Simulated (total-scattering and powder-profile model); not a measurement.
# NaGaCl₄: the same powder, randomly packed and textured

NaGaCl₄ (space group P2₁2₁2₁, No. 19), with a = 6.176 Å, b = 9.803 Å and c = 10.262 Å (computed by DFT). The lines were simulated for Cu Kα₁ and Kα₂ radiation, once for crystallites that point in all directions alike and once for a sample with a preferred orientation. Lines that stand closer than their width are drawn as one, and each pattern is scaled to its own strongest.

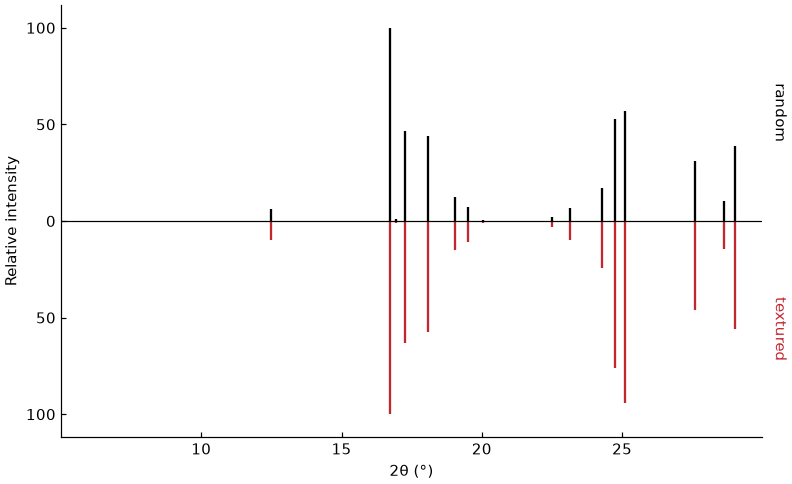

(022) at 25.1° changes most, from 57 % to 94 % of the strongest peak. The texture follows the March–Dollase function with parameter 1.5, over 1: crystallites lie mostly with (111) planes standing on the sample's surface, as needles do, and reflections of planes near to (111) lose. All lines stay in place. Only the intensities mislead, for instance when they are used to find atomic positions or phase fractions. The run says nothing on whether this crystal structure is the stable one.
